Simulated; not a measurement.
## O_i (6-fold void) (0) in a 57-atom cell of In6TeO12 (R-3)

One charge state (0) of a self-interstitial in In6TeO12 (R-3), run in a cell of 57 host atoms with 1 O put in.

Program: an electronic-structure code. Level of theory: plane-wave PAW DFT, LDA; relaxation and single points of a defect supercell. Results are calculated unless marked as measured.

## (1) The starting structure

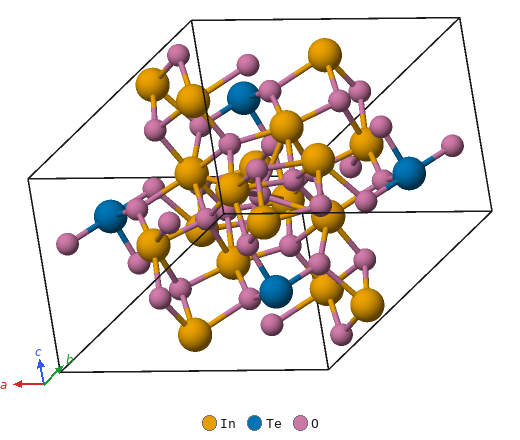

The starting structure, seen from a free direction (indium orange, tellurium blue, oxygen pink). Some periodic images of atoms are drawn too.

The cell holds 58 atoms: 18 In, 3 Te and 37 O. Cell: a = 9.389 Å, b = 9.389 Å, c = 8.938 Å, α = 90.0°, β = 90.0°, γ = 120.0°. It derives from In6TeO12 (space group R-3). Nearest the centre at fractional (0.000, 1.000, 0.500): O58 at 0.00 Å, O39 at 2.18 Å, O49 at 2.18 Å, O40 at 2.18 Å, O36 at 2.18 Å, O55 at 2.18 Å, O33 at 2.18 Å, In13 at 2.56 Å.

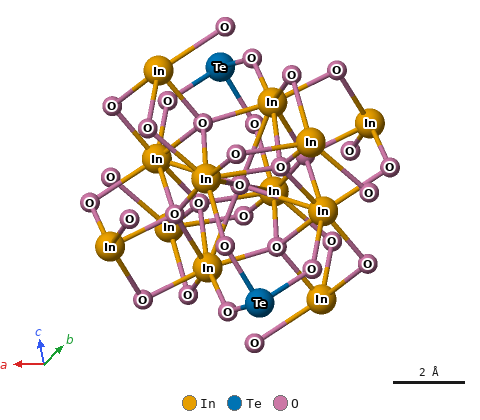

The atoms within 5 Å of the centre.

The host's dielectric constants go in as inputs: (4.84, 4.84, 4.75) for the electrons alone, (15.58, 15.58, 14.15) with the ions, computed on the host (DFPT, LDA).

The cell's shortest repeat is 8.9 Å.

Spin is on, and the cell's moment is fixed at 2 μB.

## (2) Geometry, LDA

Random displacements of about 0.05 Å break the site symmetry at the start, so that the relaxation can reach a distorted minimum if there is one. Forces are taken at the zone centre alone. The moment is locked at 2 μB to get this spin state; other moments, where tried, are runs of their own.

q0_M2.relax/input.yaml

```yaml
crystal:
  lattice:
    - [9.38912535, 0.0, 0.0]
    - [-4.69456267, 8.13122107, 0.0]
    - [0.0, 0.0, 8.93815387]
  atoms:
    - { symbol: In, position: [0.08186484, 0.45211137, 0.31128852] }
    - { symbol: In, position: [0.41519817, 0.11877803, 0.97795518] }
    - { symbol: In, position: [0.7485315, 0.7854447, 0.64462185] }
    - { symbol: In, position: [0.2514685, 0.2145553, 0.35537815] }
    - { symbol: In, position: [0.58480183, 0.88122197, 0.02204482] }
    - { symbol: In, position: [0.91813516, 0.54788863, 0.68871148] }
    - { symbol: In, position: [0.29642014, 0.41519817, 0.02204482] }
    - { symbol: In, position: [0.62975347, 0.08186484, 0.68871148] }
    - { symbol: In, position: [0.9630868, 0.7485315, 0.35537815] }
    - { symbol: In, position: [0.0369132, 0.2514685, 0.64462185] }
    - { symbol: In, position: [0.37024653, 0.91813516, 0.31128852] }
    - { symbol: In, position: [0.70357986, 0.58480183, 0.97795518] }
    - { symbol: In, position: [0.2145553, 0.9630868, 0.64462185] }
    - { symbol: In, position: [0.54788863, 0.62975347, 0.31128852] }
    - { symbol: In, position: [0.88122197, 0.29642014, 0.97795518] }
    - { symbol: In, position: [0.11877803, 0.70357986, 0.02204482] }
    - { symbol: In, position: [0.45211137, 0.37024653, 0.68871148] }
    - { symbol: In, position: [0.7854447, 0.0369132, 0.35537815] }
    - { symbol: Te, position: [0.0, 0.0, 0.0] }
    - { symbol: Te, position: [0.33333333, 0.66666667, 0.66666667] }
    - { symbol: Te, position: [0.66666667, 0.33333333, 0.33333333] }
    - { symbol: O, position: [0.30300262, 0.47972085, 0.78256286] }
    - { symbol: O, position: [0.63633595, 0.14638752, 0.44922953] }
    - { symbol: O, position: [0.96966929, 0.81305419, 0.1158962] }
    - { symbol: O, position: [0.14638752, 0.51005157, 0.55077047] }
    - { symbol: O, position: [0.47972085, 0.17671823, 0.21743714] }
    - { symbol: O, position: [0.81305419, 0.8433849, 0.8841038] }
    - { symbol: O, position: [0.17671823, 0.69699738, 0.78256286] }
    - { symbol: O, position: [0.51005157, 0.36366405, 0.44922953] }
    - { symbol: O, position: [0.8433849, 0.03033071, 0.1158962] }
    - { symbol: O, position: [0.31028737, 0.44558428, 0.27001984] }
    - { symbol: O, position: [0.6436207, 0.11225095, 0.93668651] }
    - { symbol: O, position: [0.97695404, 0.77891761, 0.60335318] }
    - { symbol: O, position: [0.11225095, 0.46863024, 0.06331349] }
    - { symbol: O, position: [0.44558428, 0.13529691, 0.72998016] }
    - { symbol: O, position: [0.77891761, 0.80196357, 0.39664682] }
    - { symbol: O, position: [0.13529691, 0.68971263, 0.27001984] }
    - { symbol: O, position: [0.46863024, 0.3563793, 0.93668651] }
    - { symbol: O, position: [0.80196357, 0.02304596, 0.60335318] }
    - { symbol: O, position: [0.22108239, 0.19803643, 0.60335318] }
    - { symbol: O, position: [0.55441572, 0.86470309, 0.27001984] }
    - { symbol: O, position: [0.88774905, 0.53136976, 0.93668651] }
    - { symbol: O, position: [0.18694581, 0.1566151, 0.1158962] }
    - { symbol: O, position: [0.52027915, 0.82328177, 0.78256286] }
    - { symbol: O, position: [0.85361248, 0.48994843, 0.44922953] }
    - { symbol: O, position: [0.1566151, 0.96966929, 0.8841038] }
    - { symbol: O, position: [0.48994843, 0.63633595, 0.55077047] }
    - { symbol: O, position: [0.82328177, 0.30300262, 0.21743714] }
    - { symbol: O, position: [0.19803643, 0.97695404, 0.39664682] }
    - { symbol: O, position: [0.53136976, 0.6436207, 0.06331349] }
    - { symbol: O, position: [0.86470309, 0.31028737, 0.72998016] }
    - { symbol: O, position: [0.03033071, 0.18694581, 0.8841038] }
    - { symbol: O, position: [0.36366405, 0.85361248, 0.55077047] }
    - { symbol: O, position: [0.69699738, 0.52027915, 0.21743714] }
    - { symbol: O, position: [0.02304596, 0.22108239, 0.39664682] }
    - { symbol: O, position: [0.3563793, 0.88774905, 0.06331349] }
    - { symbol: O, position: [0.68971263, 0.55441572, 0.72998016] }
    - { symbol: O, position: [0.0, 1.0, 0.5] }
  host:
    repeats: [1, 1, 1]
    atoms:
      - { symbol: In, position: [0.08186484, 0.45211137, 0.31128852] }
      - { symbol: In, position: [0.41519817, 0.11877803, 0.97795518] }
      # ... 55 more atoms of the perfect host
basis:
  ecutwfc: 420
  xc_grid: 2
hamiltonian:
  xc: lda
kpoints:
  mp_grid: { grid: [1, 1, 1] }
magnetization:
  spin_polarized: true
  initial_magnetization: 2
  spin_locking: { lock_magnetization: hard }
scf:
  occupations: { method: fixed }
  max_iter: 80
output:
  forces: true
  charged_corrections:
    epsilon: [4.84, 4.84, 4.75]
    static_epsilon: [15.58, 15.58, 14.15]
    defect_position: [0.0, 1.0, 0.5]
relax:
  f_tol: 0.02
  max_steps: 80
  random_displacement: { amplitude: 0.05, seed: 9545 }
checkpoint:
  write: "../q0_M2.relax.run"
  compress: false
  write_wavefunctions: true
  write_every: 100000
```

Started as:

```
dft run input.yaml --threads 4 --pin off --max-ram 6594MiB --backend cpu --events-out ev --progress --plain --runs-dir out
```

Numbers of over 12 decimals in the logs are rounded to 6 here.

Log:

```text
[... repeated set-up lines and file paths are left out, and long positions are rounded to six places ...]
Engine: dft, aarch64-unknown-linux-gnu
Pseudopotentials: kind: paw
Pseudopotential: In, paw, valence charge 13, recommended cutoff 420 eV (normal), In.paw
Pseudopotential: Te, paw, valence charge 16, recommended cutoff 420 eV (normal), Te.paw
Pseudopotential: O, paw, valence charge 6, recommended cutoff 420 eV (normal), O.paw
Functional definition: SPW92
  exchange = slater_x
  correlation = pw_c
Crystal: 58 atoms, lattice volume = 682.384 Å³
Basis set: ecut = 420 eV, 13385 PW (Γ), exchange–correlation on 128×128×120 points (8 copies of the dense FFT grid, shifted against one another)
Bands: 311, of which v1, the nominal top of the filled ones, is band 252 counted from 1 (251 counted from 0)
Symmetry: 1 space group operations
k-points: 1
Non-local potential: In, projectors of the file, l = 0: 2, l = 1: 2, l = 2: 2, l = 3: 2
Non-local potential: Te, projectors of the file, l = 0: 2, l = 1: 2, l = 2: 2, l = 3: 2
Non-local potential: O, projectors of the file, l = 0: 2, l = 1: 2, l = 2: 1
PAW form: soft (Blöchl's): semilocal exchange-correlation on the pseudo side does not see the compensation charge
PAW frozen core: In, regenerated for the run's functional, and the local potential with it (the file was generated under x = pbe(κ = 0.804, μ = 0.219515), c = pbe(β = 0.066725))
PAW frozen core: Te, regenerated for the run's functional, and the local potential with it (the file was generated under x = pbe(κ = 0.804, μ = 0.219515), c = pbe(β = 0.066725))
PAW frozen core: O, regenerated for the run's functional, and the local potential with it (the file was generated under x = pbe(κ = 0.804, μ = 0.219515), c = pbe(β = 0.066725))
PAW one-centre angular grid: In, 590 points (default); XC on 64 Gauss nodes
PAW one-centre angular grid: Te, 590 points (default); XC on 64 Gauss nodes
PAW one-centre angular grid: O, 110 points (default); XC on 64 Gauss nodes
Initial density: superposition of atomic densities (chi_scale 0.1, normalization cell, long waves kept (reshape's long-wave potential 0.29 eV rms))
Starting moments: Σ|m| = 2 μB on 58 of 58 sites
Initial wavefunctions: pseudopotential atomic-orbital guess
Functional: x = slater, c = lda
SCF iter   1: F=—  HF=-139258.701435 eV  |F-HF|=—  |Δ(HF+E_count)|=         —  Δρ=5.68e-2 (↑3.95e-2 ↓5.68e-2)  dr2=7.81e1  dr2_m=1.92e0  M=2.000 μB ∫|m|=2.109 μB  β_m=0.30  ethr=3.10e-3  ⟨swp⟩=5.0  Hψ=2008  notcnv=0  defer=112
preconditioner: auto → Resta (q_TF=auto, 2.594 Å⁻¹)  ε∞=4.4  [insulator: Δε(μ)=0.162 eV  Ē_g=16.786 eV  n_scr=198 (ndim 8)  ℏωp=30.9 eV  f_vac=0.000  ε∞_Penn≈4.4]
spin=Collinear: Resta preconditioning applied to the charge; magnetization (m = ρ↑ − ρ↓) channel mixes plain (no charge-response kernel on spin).
SCF iter   2: F=—  HF=-139250.891489 eV  |F-HF|=—  |Δ(HF+E_count)|=    7.81e0  Δρ=3.44e-2 (↑3.44e-2 ↓3.34e-2)  dr2=3.51e1  dr2_m=2.01e-1  M=2.000 μB ∫|m|=2.070 μB  β_m=0.32  ethr=3.10e-3  ⟨swp⟩=2.5  Hψ=1160  notcnv=0  defer=110
SCF iter   3: F=—  HF=-139246.441348 eV  |F-HF|=—  |Δ(HF+E_count)|=    4.45e0  Δρ=2.60e-2 (↑1.88e-2 ↓2.60e-2)  dr2=9.55e0  dr2_m=8.67e-1  M=2.000 μB ∫|m|=2.048 μB  β_m=0.42  ethr=3.10e-3  ⟨swp⟩=2.5  Hψ=1086  notcnv=0  defer=112
SCF iter   4: F=—  HF=-139244.530208 eV  |F-HF|=—  |Δ(HF+E_count)|=    1.91e0  Δρ=2.81e-2 (↑8.61e-3 ↓2.81e-2)  dr2=9.10e0  dr2_m=1.34e0  M=2.000 μB ∫|m|=3.556 μB  β_m=0.43  ethr=1.89e-3  ⟨swp⟩=2.5  Hψ=1089  notcnv=0  defer=111
SCF iter   5: F=—  HF=-139243.796630 eV  |F-HF|=—  |Δ(HF+E_count)|=   7.34e-1  Δρ=5.86e-3 (↑3.03e-3 ↓5.86e-3)  dr2=3.34e-1  dr2_m=3.83e-2  M=2.000 μB ∫|m|=2.182 μB  β_m=0.44  ethr=1.81e-3  ⟨swp⟩=2.0  Hψ=724  notcnv=0  defer=113
SCF iter   6: F=—  HF=-139243.732449 eV  |F-HF|=—  |Δ(HF+E_count)|=   6.42e-2  Δρ=3.18e-3 (↑1.95e-3 ↓3.18e-3)  dr2=7.31e-2  dr2_m=1.29e-2  M=2.000 μB ∫|m|=2.163 μB  β_m=0.59  ethr=6.62e-5  ⟨swp⟩=2.0  Hψ=920  notcnv=0  defer=114
SCF iter   7: F=—  HF=-139243.730212 eV  |F-HF|=—  |Δ(HF+E_count)|=   2.24e-3  Δρ=1.93e-3 (↑1.02e-3 ↓1.93e-3)  dr2=3.62e-2  dr2_m=5.01e-3  M=2.000 μB ∫|m|=2.149 μB  β_m=0.62  ethr=1.45e-5  ⟨swp⟩=2.0  Hψ=988  notcnv=0  defer=114
SCF iter   8: F=—  HF=-139243.727835 eV  |F-HF|=—  |Δ(HF+E_count)|=   2.38e-3  Δρ=1.04e-3 (↑2.99e-4 ↓1.04e-3)  dr2=1.12e-2  dr2_m=1.88e-3  M=2.000 μB ∫|m|=2.140 μB  β_m=0.64  ethr=7.19e-6  ⟨swp⟩=2.0  Hψ=967  notcnv=0  defer=114
SCF iter   9: F=—  HF=-139243.727231 eV  |F-HF|=—  |Δ(HF+E_count)|=   6.04e-4  Δρ=6.40e-4 (↑1.24e-4 ↓6.40e-4)  dr2=5.27e-3  dr2_m=6.66e-4  M=2.000 μB ∫|m|=2.136 μB  β_m=0.65  ethr=2.23e-6  ⟨swp⟩=2.0  Hψ=808  notcnv=0  defer=112
SCF iter  10: F=—  HF=-139243.727565 eV  |F-HF|=—  |Δ(HF+E_count)|=   3.35e-4  Δρ=3.30e-4 (↑7.78e-5 ↓3.30e-4)  dr2=1.77e-3  dr2_m=1.65e-4  M=2.000 μB ∫|m|=2.135 μB  β_m=0.67  ethr=1.05e-6  ⟨swp⟩=2.0  Hψ=805  notcnv=0  defer=109
SCF iter  11: F=—  HF=-139243.727324 eV  |F-HF|=—  |Δ(HF+E_count)|=   2.42e-4  Δρ=1.61e-4 (↑4.05e-5 ↓1.61e-4)  dr2=3.32e-4  dr2_m=4.20e-5  M=2.000 μB ∫|m|=2.134 μB  β_m=0.66  ethr=3.52e-7  ⟨swp⟩=2.0  Hψ=786  notcnv=0  defer=109
SCF iter  12: F=—  HF=-139243.727278 eV  |F-HF|=—  |Δ(HF+E_count)|=   4.58e-5  Δρ=7.35e-5 (↑2.40e-5 ↓7.35e-5)  dr2=7.00e-5  dr2_m=8.31e-6  M=2.000 μB ∫|m|=2.134 μB  β_m=0.66  ethr=6.58e-8  ⟨swp⟩=2.0  Hψ=820  notcnv=0  defer=110
SCF iter  13: F=-139243.727264 eV  HF=-139243.727266 eV  |F-HF|=1.37e-6  |Δ(HF+E_count)|=   1.23e-5  Δρ=1.42e-5 (↑9.47e-6 ↓1.42e-5)  dr2=2.47e-6  dr2_m=2.39e-7  M=2.000 μB ∫|m|=2.133 μB  ethr=1.98e-9  ⟨swp⟩=2.0  Hψ=2055  notcnv=0
SCF 1 converged in 13 iterations: F = -139243.727264 eV  dr2 = 2.47e-6
  greatest PAW one-centre occupation: 1.000 electrons in one spin orbital (limit 2), on the Te atom at site 20 (counted from 0), in its partial waves of l = 2
relax step   1: F+E_penalty+E_count = -139243.72726436 eV  Δ(F+E_penalty+E_count) = +0.000e0 eV  max|allowed force component| = 2.027e0 eV/Å  Δτ_max = 0.0000 Å  (13 SCF iters, dr2 threshold 1.00e-5 eV, accepted)
[... the SCF cycles and remarks between the steps are left out from here to the last step ...]
relax step   2: F+E_penalty+E_count = -139244.99972298 eV  Δ(F+E_penalty+E_count) = -1.272e0 eV  max|allowed force component| = 9.259e-1 eV/Å  Δτ_max = 0.1421 Å  (7 SCF iters, dr2 threshold 1.00e-4 eV, accepted)
relax step   3: F+E_penalty+E_count = -139245.31077126 eV  Δ(F+E_penalty+E_count) = -3.110e-1 eV  max|allowed force component| = 3.193e-1 eV/Å  Δτ_max = 0.2000 Å  (7 SCF iters, dr2 threshold 5.36e-5 eV, accepted)
relax step   4: F+E_penalty+E_count = -139245.45629115 eV  Δ(F+E_penalty+E_count) = -1.455e-1 eV  max|allowed force component| = 5.645e-1 eV/Å  Δτ_max = 0.2000 Å  (8 SCF iters, dr2 threshold 1.21e-5 eV, accepted)
relax step   5: F+E_penalty+E_count = -139245.58183990 eV  Δ(F+E_penalty+E_count) = -1.255e-1 eV  max|allowed force component| = 5.081e-1 eV/Å  Δτ_max = 0.1967 Å  (7 SCF iters, dr2 threshold 3.79e-5 eV, accepted)
relax step   6: F+E_penalty+E_count = -139245.69425896 eV  Δ(F+E_penalty+E_count) = -1.124e-1 eV  max|allowed force component| = 3.098e-1 eV/Å  Δτ_max = 0.2000 Å  (6 SCF iters, dr2 threshold 1.00e-4 eV, accepted)
relax step   7: F+E_penalty+E_count = -139245.74360272 eV  Δ(F+E_penalty+E_count) = -4.934e-2 eV  max|allowed force component| = 6.759e-2 eV/Å  Δτ_max = 0.2000 Å  (7 SCF iters, dr2 threshold 3.57e-5 eV, accepted)
relax step   8: F+E_penalty+E_count = -139245.74728798 eV  Δ(F+E_penalty+E_count) = -3.685e-3 eV  max|allowed force component| = 3.460e-2 eV/Å  Δτ_max = 0.0155 Å  (8 SCF iters, accepted)
SCF iter   1: F=—  HF=-139245.746829 eV  |F-HF|=—  |Δ(HF+E_count)|=         —  Δρ=1.88e-4 (↑1.35e-4 ↓1.88e-4)  dr2=3.22e-4  dr2_m=3.72e-5  M=2.000 μB ∫|m|=2.157 μB  β_m=0.30  ethr=4.42e-7  ⟨swp⟩=4.0  Hψ=1364  notcnv=0  defer=114
SCF iter   2: F=—  HF=-139245.746773 eV  |F-HF|=—  |Δ(HF+E_count)|=   5.60e-5  Δρ=1.19e-4 (↑8.93e-5 ↓1.19e-4)  dr2=1.12e-4  dr2_m=1.73e-5  M=2.000 μB ∫|m|=2.157 μB  β_m=0.50  ethr=6.38e-8  ⟨swp⟩=2.0  Hψ=695  notcnv=0  defer=107
SCF iter   3: F=—  HF=-139245.746739 eV  |F-HF|=—  |Δ(HF+E_count)|=   3.47e-5  Δρ=5.08e-5 (↑2.65e-5 ↓5.08e-5)  dr2=2.78e-5  dr2_m=3.13e-6  M=2.000 μB ∫|m|=2.157 μB  β_m=0.47  ethr=2.21e-8  ⟨swp⟩=2.0  Hψ=949  notcnv=0  defer=107
SCF iter   4: F=—  HF=-139245.747555 eV  |F-HF|=—  |Δ(HF+E_count)|=   8.17e-4  Δρ=1.15e-5 (↑1.06e-5 ↓1.15e-5)  dr2=2.24e-6  dr2_m=2.47e-7  M=2.000 μB ∫|m|=2.157 μB  β_m=0.61  ethr=5.51e-9  ⟨swp⟩=2.0  Hψ=949  notcnv=0  defer=107
SCF iter   5: F=—  HF=-139245.747555 eV  |F-HF|=—  |Δ(HF+E_count)|=   1.22e-7  Δρ=5.34e-6 (↑4.77e-6 ↓5.34e-6)  dr2=7.62e-7  dr2_m=1.08e-8  M=2.000 μB ∫|m|=2.157 μB  β_m=0.57  ethr=4.45e-10  ⟨swp⟩=2.0  Hψ=989  notcnv=0  defer=107
SCF iter   6: F=-139245.747555 eV  HF=-139245.747555 eV  |F-HF|=1.69e-8  |Δ(HF+E_count)|=   1.54e-7  Δρ=1.47e-6 (↑1.17e-6 ↓1.47e-6)  dr2=4.40e-8  dr2_m=1.59e-9  M=2.000 μB ∫|m|=2.157 μB  ethr=1.98e-11  ⟨swp⟩=2.5  Hψ=2035  notcnv=0
SCF 9 converged in 6 iterations: F = -139245.747555 eV  dr2 = 4.40e-8
relax step   9: F+E_penalty+E_count = -139245.74755513 eV  Δ(F+E_penalty+E_count) = -2.671e-4 eV  max|allowed force component| = 5.333e-3 eV/Å  Δτ_max = 0.0023 Å  (6 SCF iters, accepted)
NSCF: frozen V_eff on 1 k-points
the band table was solved once a step of the walk had ended and its energy, with any forces and stress, was formed, with the checks that follow a solve (2484 applications of the Hamiltonian). They found nothing against the state; [...]
SCF converged after 6 iterations
Stability checked in part: among states of this total moment the steps that led to this state did not find it unstable. No probe was made; neither looks for a lower state of another moment (fixed_total_moment; see scf.lower_state_search)
Magnetization: 2.0000 μB (253.0000 up, 251.0000 down)
Absolute magnetization: 2.1602 μB (∫|ρ↑−ρ↓|, with the PAW one-centre terms)
Spin contamination: 0.0081 ħ² per cell (⟨S²⟩ above its minimum at these occupations)
Per-site moments (μB) at R_I (Å): [(0.00545923, 0.841540), (0.000110366, 0.852951), (0.000194667, 0.849254), [... 55 left out ...]
Free energy (F): -139245.747555 eV
Harris-Foulkes:  -139245.747555 eV  (|F-HF|=1.69e-8)
Internal energy: -139245.747555 eV  (E = F + TS)
E sigma→0 (E₀):  -139245.747555 eV
Fermi energy:    9.446952 (↑ 9.357261, ↓ 9.446952) eV
--- Per-component energies (eV) ---
  E_band       = -386.059592
  E_kinetic    = 11471.112047
  E_local      = -31903.809305  (includes V_loc(G=0)·N_el)
  E_nonlocal   = 7685.868771
  E_hartree    = 13046.249794
  E_xc         = -6870.984225
  E_vxc        = -5559.391952  (∫ρ·V_xc dr)
  E_paw        = -91387.317083  (= ΣΔE_a)
  E_vpaw       = -8172.431554  (= ΣTr[D̂ρ^β])
  E_aug_tail   = 0.092068  (compensation charges beyond the density's cutoff)
  E_ewald      = -41297.703356
  E_core_change = 10.743734  (= ΣΔE_core)
  E_smearing   = -0.000000  (= −TS)
  E_closure    = -0.000000  (closes the sum)
  Σ components = -139245.747555   (vs F -139245.747555, Δ=0.00e0)
--- Forces (eV/Å), atoms counted from 1 ---
  atom   1  In    -0.00130320     0.00132115     0.00033596
  atom   2  In     0.00042139     0.00164629    -0.00082625
  atom   3  In     0.00097726     0.00254280     0.00099375
  [... 9 atoms left out ...]
  atom  13  In    -0.00198952    -0.00041293     0.00172977
  [... 4 atoms left out ...]
  atom  18  In     0.00092435    -0.00100954     0.00144096
  [... 14 atoms left out ...]
  atom  33  O     -0.00015364    -0.00038590    -0.00051845
  [... 2 atoms left out ...]
  atom  36  O      0.00353372     0.00307982     0.00017716
  [... 2 atoms left out ...]
  atom  39  O      0.00004968     0.00077321    -0.00101403
  atom  40  O      0.00006916     0.00020659    -0.00089025
  [... 8 atoms left out ...]
  atom  49  O     -0.00533284     0.00144905    -0.00081635
  [... 5 atoms left out ...]
  atom  55  O      0.00136686    -0.00497998    -0.00061310
  [... 2 atoms left out ...]
  atom  58  O      0.00032664     0.00010976    -0.00065956
  max |Σ_I F_I| component: 5.17e-5 eV/Å
--- Band table (eV) ---
  k-point 0 ↑: bands = ["-28.0926", "-28.0926", "-28.0325", "-28.0324", [... 303 left out ...] "19.9694", "19.9696", "20.1499", "20.1499"]
  k-point 0 ↓: bands = ["-28.0926", "-28.0926", "-28.0326", "-28.0325", [... 303 left out ...] "19.9891", "19.9892", "20.1559", "20.1560"]
--- Relaxed structure (9 steps of the walk, 9 accepted, 0 SCFs on fresh bases) ---
  F+E_penalty+E_count = -139245.74755513 eV   max|allowed force component| = 5.333e-3 eV/Å
  atoms:
    - { symbol: In, position: [0.080949, 0.461688, 0.310646] }
    - { symbol: In, position: [0.418263, 0.118941, 0.978736] }
    - { symbol: In, position: [0.746890, 0.784015, 0.652179] }
    [... 9 atoms left out ...]
    - { symbol: In, position: [0.216326, 0.961116, 0.652189] }
    [... 4 atoms left out ...]
    - { symbol: In, position: [0.788401, 0.034937, 0.360073] }
    [... 14 atoms left out ...]
    - { symbol: O, position: [0.979472, 0.778789, 0.606127] }
    [... 2 atoms left out ...]
    - { symbol: O, position: [0.759746, 0.774891, 0.409960] }
    [... 2 atoms left out ...]
    - { symbol: O, position: [0.801401, 0.020867, 0.606128] }
    - { symbol: O, position: [0.221563, 0.198929, 0.606129] }
    [... 8 atoms left out ...]
    - { symbol: O, position: [0.225469, 0.983101, 0.409983] }
    [... 5 atoms left out ...]
    - { symbol: O, position: [0.017245, 0.240624, 0.409986] }
    [... 2 atoms left out ...]
    - { symbol: O, position: [0.000812, 0.999556, 0.384615] }
```

Elapsed: 76 s, on 4 threads of Arm Neoverse V2, shared host; peak memory 1.5 GiB.

[end of part 1 of 3]

[Logs are printed without paths, hosts, clocks, repeated set-up lines and the standing remarks that a program may print on its own settings, such as how far it seeks lower states.]

[Hosts, paths, dates, database ids (printed as entryN), source tags and the programs' standing remarks are cut or masked in the printed files.]

[A defect's name tells the site on which it was built; relaxed atoms can leave that site.]

[For some hosts the program warned that the k-mesh of the response run may be too coarse for force constants and the static dielectric constant; such warnings are not shown here.]
